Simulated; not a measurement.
# Charge state 0 of O_i (6-fold void) in SiO2 (P3_221), part 2 of 2

Aim: the structure, spin and electronic states of O_i (6-fold void) in SiO2 (P3_221) with charge 0. The model is a cell of 72 host atoms with 1 O put in.

Plane-wave PAW DFT, PBEsol; relaxation and single points of a defect supercell.

So far: The starting structure; Relaxation, PBEsol.

**2. Relaxation, PBEsol (continued)**

Level of this step: plane-wave PAW DFT, PBEsol; relaxation of all atoms of a defect supercell.

Relaxation path (22 of 24):

| step | energy less that of the first step (eV) | largest force component (eV/Å) |
| --- | --- | --- |
| 1 | 0.0000 | 4.0481 |
| 2 | -1.8889 | 2.5152 |
| 3 | -3.4124 | 1.0419 |
| 4 | -4.0662 | 1.5848 |
| 5 | -4.4875 | 0.9101 |
| 6 | -4.6422 | 0.3745 |
| 8 | -4.7689 | 0.3850 |
| 9 | -4.7996 | 0.2747 |
| 10 | -4.8254 | 0.1897 |
| 11 | -4.8420 | 0.3067 |
| 12 | -4.8579 | 0.2521 |
| 13 | -4.9025 | 0.6935 |
| 14 | -5.0165 | 1.1448 |
| 15 | -5.0420 | 1.4998 |
| 16 | -5.3930 | 1.2093 |
| 17 | -5.5649 | 0.7832 |
| 19 | -5.3799 | 2.7893 |
| 20 | -5.8601 | 1.3381 |
| 21 | -5.9943 | 0.6745 |
| 22 | -6.0636 | 0.0901 |
| 23 | -6.0674 | 0.0744 |
| 24 | -6.0685 | 0.0183 |

Relaxation step 19 was tried and not accepted.

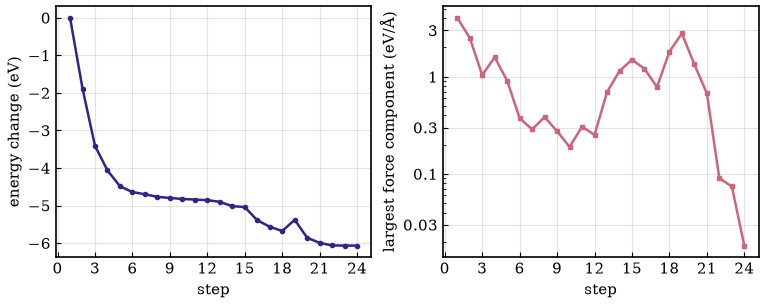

Energy and largest force along the relaxation.

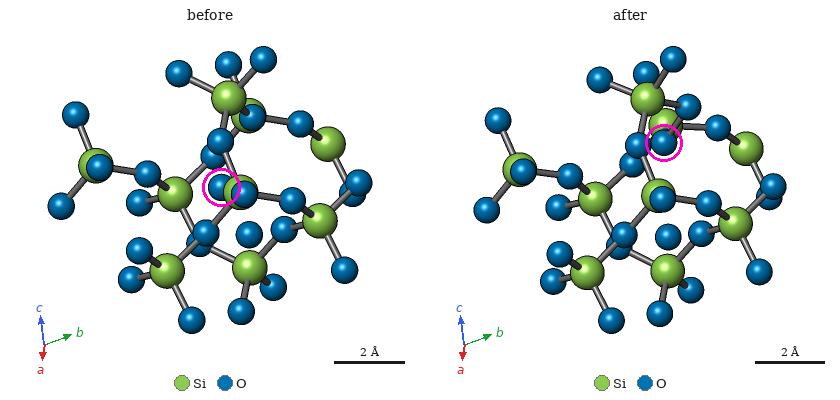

Before and after: the atoms that start within 5 Å of the centre. O73, which moves most, is ringed if it is among them. Bonds to atoms that aren't drawn are left out.

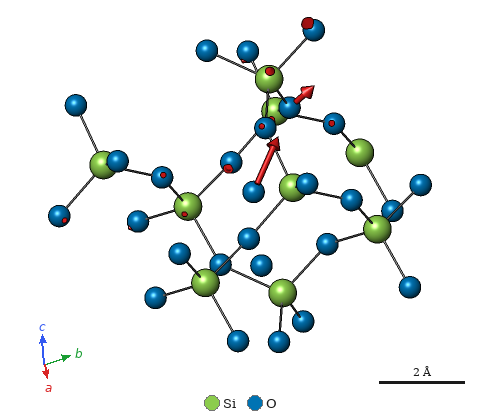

Displacements in the relaxation from the typed sites near the centre, scaled, the mean shift taken out; the longest in the cell stands for 1.58 Å. Bonds to atoms that aren't drawn are left out.

The atoms that moved most (Å, from the sites as typed, ahead of the random displacement, the mean shift of all atoms taken out):

| atom | dx | dy | dz | length |
| --- | --- | --- | --- | --- |
| O73 | -0.911 | 0.748 | 1.052 | 1.580 |
| O17 | 0.224 | 0.565 | 0.558 | 0.825 |
| O49 | 0.303 | -0.203 | 0.380 | 0.527 |
| O7 | -0.200 | -0.071 | -0.236 | 0.317 |
| Si46 | 0.186 | 0.015 | 0.229 | 0.295 |
| O50 | 0.207 | 0.136 | 0.147 | 0.288 |
| Si11 | -0.133 | -0.087 | -0.224 | 0.274 |
| Si66 | 0.146 | 0.007 | 0.134 | 0.198 |

The largest force component ends at 0.0183 eV/Å, within the tolerance of 0.02 eV/Å. The energy fell by 6.07 eV, counted from the randomly displaced start.

Neighbours of O73 at the end:

| atom | distance (Å) |
| --- | --- |
| O17 | 1.469 |
| Si11 | 1.653 |
| Si46 | 2.340 |
| O7 | 2.456 |
| O5 | 2.660 |
| O15 | 2.737 |
| O51 | 2.835 |
| O40 | 2.886 |
| O23 | 2.939 |
| O18 | 2.944 |

Among the bonds that opened: O17–Si11 1.62 to 2.48 Å.

Among the atoms that came to bonding distance: Si11–O73 1.65 Å (from 2.74); O17–O73 1.47 Å (from 2.19).

**3. Single point on the relaxed structure**

The relaxed structure is kept and the sampling changed to a 2×2×2 shifted mesh. This run also reports how far each state near the gap is spread.

The sampling is now a 2×2×2 shifted mesh.

File q0.point/input.yaml:

```yaml
crystal:
  checkpoint: "../q0.relax.run"
  host: checkpoint
basis:
  ecutwfc: 420
  xc_grid: 2
hamiltonian:
  xc: pbesol
kpoints:
  mp_grid: { grid: [2, 2, 2], shift: [0.5, 0.5, 0.5] }
scf:
  occupations: { method: fermi_dirac, width: 0.01 }
  max_iter: 60
output:
  forces: true
  eigenvalues: true
  charged_corrections:
    epsilon: [2.49, 2.49, 2.52]
    static_epsilon: [4.62, 4.62, 4.85]
    defect_position: [0.462931, 0.173328, 0.405135]
  eigenstates: { localisation: true }
  populations: true
  band_densities: [{ bands: [v1, v1] }, { bands: [c1, c1] }]
  write_density: true
  write_potential: true
  volumetric_format: npy
checkpoint:
  read: "../q0.relax.run"
  write: "../q0.point.run"
  compress: false
  write_wavefunctions: false
  write_every: 100000
```

Started as:

```console
> dft run input.yaml --threads 8 --pin off --max-ram 22609MiB --backend cpu --events-out ev --progress --plain --runs-dir out
```

Numbers of over 12 decimals in the logs are rounded to 6 here.

The log of the run:

```text
[...]
crystal.checkpoint: the structure is that of <dir>, a `relax` run, at its step 24: its result, under pbesol at a charge of 0 e; 73 atoms read, 0 with a starting moment; crystal.structure_sha256 for this input is
[...]
Crystal: 73 atoms, lattice volume = 922.944 Å³
Basis set: ecut = 420 eV, 18049 PW (Γ), exchange–correlation on 144×144×150 points (8 copies of the dense FFT grid, shifted against one another)
Bands: 268, of which v1, the nominal top of the filled ones, is band 195 counted from 1 (194 counted from 0)
Symmetry: 1 space group operations
[...]
k-points: 4 of 8 (time reversal used)
[...]
Stability of the state it starts from, as read at its close in the unpolarized treatment: not read negative (Ritz values of 1 − χ₀K, real part plus size of imaginary part, from 1.0 to 1.3, by its mixing steps under no symmetry)
[...]
iter 1 solved again at ethr=3.14e-7 eV; its pass at ethr=3.10e-3 eV (dr2=1.22e-3 eV) is discarded
[...]
SCF iter   4: F=-42475.042061 eV  HF=-42475.042061 eV  |F-HF|=1.93e-8  |Δ(HF+E_count)|=   1.15e-7  Δρ=2.63e-6  dr2=5.39e-8  ethr=2.56e-11  ⟨swp⟩=9.0  Hψ=7093  notcnv=0
SCF 1 converged in 4 iterations: F = -42475.042061 eV  dr2 = 5.39e-8
[...]
SCF converged after 4 iterations
Free energy (F): -42475.042061 eV
[...]
Internal energy: -42475.042061 eV  (E = F + TS)
E sigma→0 (E₀):  -42475.042061 eV
Fermi energy:    5.580679 eV
[...]
--- Forces (eV/Å), atoms counted from 1 ---
  atom   1  Si    -0.00413036    -0.00593871    -0.00478414
  atom   2  Si    -0.00259545    -0.00484303     0.00210536
  atom   3  Si     0.00303284    -0.00719188    -0.00351623
  [... 3 atoms left out ...]
  atom   7  O     -0.01194265     0.00101133     0.00414552
  [... 1 atom left out ...]
  atom   9  O      0.00868122     0.00482439     0.00000301
  [... 1 atom left out ...]
  atom  11  Si     0.01790158    -0.00308988    -0.00517185
  [... 11 atoms left out ...]
  atom  23  O      0.00228000    -0.00389233     0.00384426
  [... 13 atoms left out ...]
  atom  37  Si     0.00403823    -0.00246270     0.01631284
  [... 2 atoms left out ...]
  atom  40  O     -0.00523397     0.00638207    -0.00023811
  [... 2 atoms left out ...]
  atom  43  O      0.00162008    -0.00043687     0.00354576
  [... 7 atoms left out ...]
  atom  51  O      0.01067409    -0.00327378    -0.00503701
  [... 21 atoms left out ...]
  atom  73  O     -0.00984848     0.00010202    -0.00248278
  max |Σ_I F_I| component: 1.64e-4 eV/Å
--- Band table (eV) ---
[...]
[... further k-points left out ...]
--- Löwdin populations: 73 sites ---
  site symbol       q [e]
     0     Si      2.2359
     1     Si      2.2343
     2     Si      2.2377
  [... 3 atoms left out ...]
     6      O      6.7623
  [... 1 atom left out ...]
     8      O      6.7708
  [... 1 atom left out ...]
    10     Si      2.2326
  [... 11 atoms left out ...]
    22      O      6.7675
  [... 13 atoms left out ...]
    36     Si      2.2345
  [... 2 atoms left out ...]
    39      O      6.7710
  [... 2 atoms left out ...]
    42      O      6.7719
  [... 7 atoms left out ...]
    50      O      6.7671
  [... 21 atoms left out ...]
    72      O      6.4022
  spilling = 0.013618 (of n_electrons = 390.000000)
--- Band densities, each state counted as filled ---
  window                                       electrons  max residual (eV)  cut levels
  bands: [v1, v1]                               2.000000             3.0e-9           0
  bands: [c1, c1]                               2.000000             6.5e-5           0
```

It took 46 s on 8 threads of Arm Neoverse V2, shared host; peak memory 4.4 GiB; 5.6 min of CPU time.

In the SCF lines HF is the Harris–Foulkes energy and dr2 the Hartree energy of the density residual, in eV; the loop may stop once dr2 is under the threshold and the program's other checks hold. Hψ counts applications of the Hamiltonian.

Under PBEsol at a 2×2×2 shifted mesh the largest force component on this structure is 0.02 eV/Å.

From eigenstates.tsv, first k-point; energies on the run's zero. The participation number counts the atoms that a state is spread over, of 73; bands count from 0.

| spin | band | energy (eV) | occupation | participation | largest share on | share |
| --- | --- | --- | --- | --- | --- | --- |
| both | 189 | 2.252 | 2.00 | 28.6 | O8 | 0.08 |
| both | 190 | 2.276 | 2.00 | 35.7 | O35 | 0.06 |
| both | 191 | 2.287 | 2.00 | 39.2 | O50 | 0.06 |
| both | 192 | 2.333 | 2.00 | 29.2 | O59 | 0.09 |
| both | 193 | 2.411 | 2.00 | 8.6 | O17 | 0.25 |
| both | 194 | 3.170 | 2.00 | 2.9 | O17 | 0.43 |
| both | 195 | 7.987 | 0.00 | 3.0 | O17 | 0.42 |
| both | 196 | 8.939 | 0.00 | 68.5 | O17 | 0.02 |
| both | 197 | 9.582 | 0.00 | 52.6 | O58 | 0.03 |
| both | 198 | 9.663 | 0.00 | 52.9 | O31 | 0.04 |
| both | 199 | 9.806 | 0.00 | 67.4 | O62 | 0.02 |

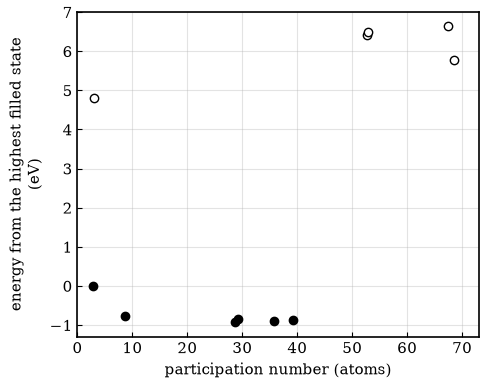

States next to the filling edge at the first k-point: energy against spread. Filled marks are occupied, open marks empty.

Under PBEsol at the first k-point of a 2×2×2 shifted mesh, the highest filled state is spread over 3 of 73 atoms, and the lowest empty one, 4.82 eV above it, is spread over 3 of 73 atoms.

Löwdin populations of the atoms near the centre, and their excess over far atoms of the same element, which can also hold differences between inequivalent host sites (the log counts sites from 0):

| atom | distance from the centre (Å) | electrons | excess |
| --- | --- | --- | --- |
| O73 | 1.57 | 6.402 | -0.370 |
| O23 | 2.19 | 6.768 | -0.005 |
| O40 | 2.21 | 6.771 | -0.002 |
| O9 | 2.23 | 6.771 | -0.002 |
| Si3 | 2.26 | 2.238 | 0.003 |
| O7 | 2.60 | 6.762 | -0.010 |
| O43 | 2.65 | 6.772 | -0.001 |
| Si37 | 2.70 | 2.235 | 0.000 |

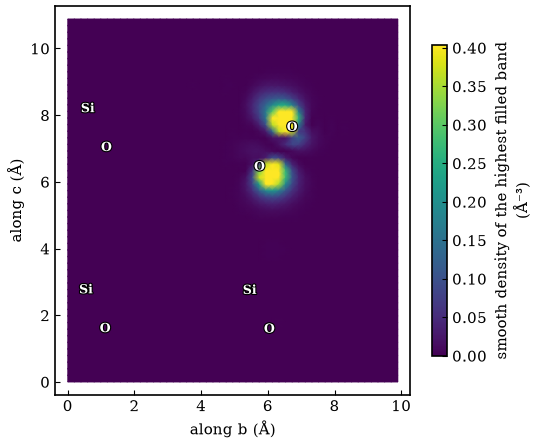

Smooth density of the highest filled band in the bc plane at fractional x = 0.463, through the centre, with atoms of O and Si within 0.45 Å of it.

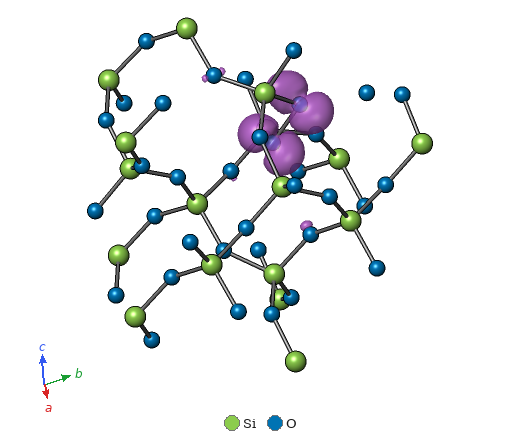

Surface of smooth density of the highest filled band = 0.076 Å⁻³, which holds about 70 % of the integral of its size. Atoms within 5.5 Å of the centre are drawn. Bonds to atoms that aren't drawn are left out.

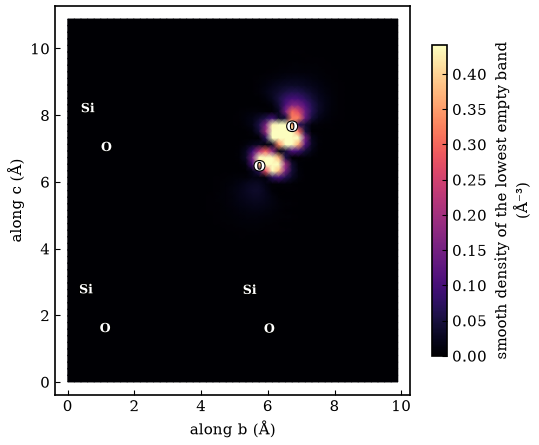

Smooth density of the lowest empty band in the bc plane at fractional x = 0.463, through the centre, with atoms of O and Si within 0.45 Å of it.

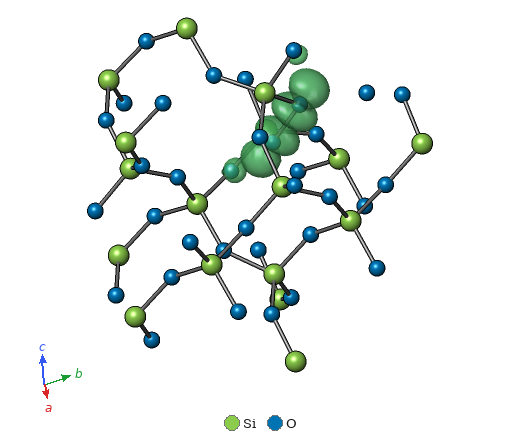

Surface of smooth density of the lowest empty band = 0.081 Å⁻³, which holds about 70 % of the integral of its size. Atoms within 5.5 Å of the centre are drawn. Bonds to atoms that aren't drawn are left out.

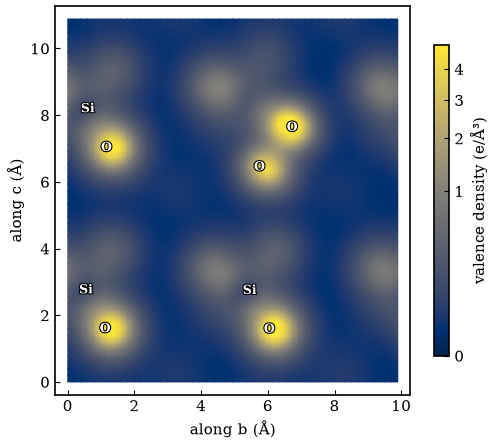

Valence density in the bc plane at fractional x = 0.463, through the centre, with atoms of O and Si within 0.45 Å of it. It is the smooth field of the valence electrons, not physical close to the nuclei. The colour scale is stretched toward low values.

**4. Summary of results**

```
charge                                                                 : 0
total moment                                                           : none, the run has no spin polarisation
energy gained in the first finished relaxation of this state as set up : 6.07 eV, from the start as set up
largest displacement from the places given at the start                : 1.58 Å
neighbours of O73                                                      : O 1.47, Si 1.65, Si 2.34, O 2.46, O 2.66, O 2.74 Å
highest filled state at the first k-point                              : spread over 3 of 73 atoms
lowest empty state at the first k-point                                : 4.82 eV above it, spread over 3 of 73 atoms
```

**Reading.** At charge 0 the cell relaxes by 6.07 eV from its start (a figure that depends in part on that start) in its first finished relaxation; after the last one (PBEsol) atoms stand up to 1.58 Å from the places given at the start; at the first k-point the highest filled state is spread over 3 of 73 atoms and the lowest empty one lies 4.82 eV above it. The energy fell by 6.068 eV from the randomly displaced start; against the sites as typed, O73 ends farthest off, by 1.58 Å, once the mean shift is taken out. O73 ends 1.57 Å from where it was put, so the defect's name tells the start alone. Limits: PBEsol makes the gap too small and tends to spread out bound carriers.

[Logs are printed without paths, hosts, clocks, repeated set-up lines and the standing remarks that a program may print on its own settings, such as how far it seeks lower states.]

[Hosts, paths, dates, database ids (printed as entryN), source tags and the programs' standing remarks are cut or masked in the printed files.]

[A defect's name tells the site on which it was built; relaxed atoms can leave that site.]

[For some hosts the program warned that the k-mesh of the response run may be too coarse for force constants and the static dielectric constant; such warnings are not shown here.]
